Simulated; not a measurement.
# Br_P in BP: formation energy and charge states

Br on a P site (Br_P) in BP (F4̄3m), in a supercell of 54 atoms. The total energies were computed with r²SCAN. Formation energies are given with chemical potentials of the pure elements. For P that is the P-rich limit. Other conditions shift all charge states alike, by an amount that depends on the compounds of Br too. The solid line is the lowest formation energy, dotted lines continue each charge state, and the slope is the charge.

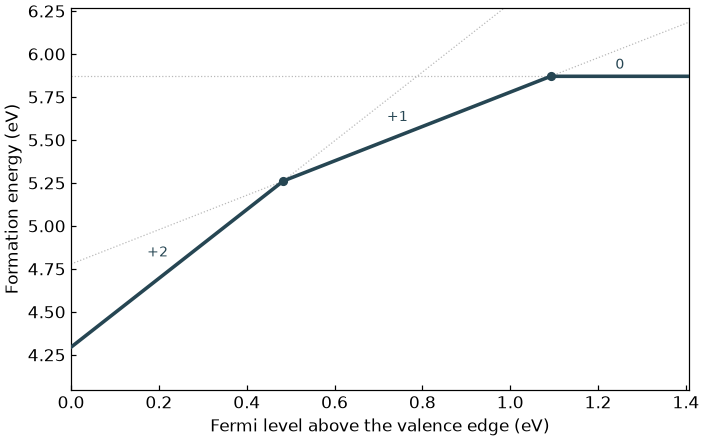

As the Fermi level rises through the gap, the lowest state goes +2 → +1 → 0. The transition levels are ε(+2/+1) = 0.48 eV and ε(+1/0) = 1.09 eV, counted from the valence edge.

Charge states from +2 to −1 were run. In charge state −1 carriers would sit in a band of the host, so it is left out. The corrections for finite cell size reach 1.13 eV. The gap is 1.41 eV in r²SCAN, as a rule still less than the measured one. Br is taken from the pure element. If one of its compounds is more stable under these conditions, the defect costs more, by the same amount in every charge state.

Wall times in the study that this comes from, which may hold more runs than are used here, all on 4 threads of Arm Neoverse V1, shared host:

| run | level | formula | atoms | charge | k-mesh | cutoff | runs | wall time |
| --- | --- | --- | --- | --- | --- | --- | --- | --- |
| relaxation of atoms | r2SCAN, spin-polarised | B27P26Br | 54 | -1 | 2×2×2 | 500 eV | 1 | 9.5 min |
| relaxation of atoms | r2SCAN | B27P26Br | 54 | 0 | 2×2×2 | 500 eV | 1 | 3 min |
| relaxation of atoms | r2SCAN, spin-polarised | B27P26Br | 54 | +1 | 2×2×2 | 500 eV | 1 | 7.8 min |
| relaxation of atoms | r2SCAN | B27P26Br | 54 | +2 | 2×2×2 | 500 eV | 1 | 2.4 min |
| relaxation of atoms | r2SCAN, spin-polarised | B27P26Br | 54 | 0 | 2×2×2 | 500 eV | 1 | 9.1 min |
| relaxation of atoms | r2SCAN | BP | 2 | 0 | 6×6×6 | 500 eV | 1 | 1.2 s |
| SCF and fields at the nuclei, from a saved state | r2SCAN, spin-polarised | B27P26Br | 54 | -1 | 2×2×2 | 500 eV | 1 | 54 s |
| SCF, from a saved state | r2SCAN | B27P26Br | 54 | 0 | 2×2×2 | 500 eV | 4 | 27 to 42 s each |
| SCF and fields at the nuclei, from a saved state | r2SCAN, spin-polarised | B27P26Br | 54 | +1 | 2×2×2 | 500 eV | 1 | 55 s |
| SCF, from a saved state | r2SCAN | B27P26Br | 54 | +2 | 2×2×2 | 500 eV | 1 | 24 s |
| SCF and fields at the nuclei, from a saved state | r2SCAN, spin-polarised | B27P26Br | 54 | 0 | 2×2×2 | 500 eV | 1 | 82 s |
| SCF and bands | r2SCAN | BP | 2 | 0 | 6×6×6 | 500 eV | 1 | 2 s |
| place-levels (post-processing) | r2SCAN | B27P26Br | 54 | 0 | – | – | 1 | 0.51 s |

Each time is that of one step. Some steps read the files of earlier runs, which need not all be listed here.
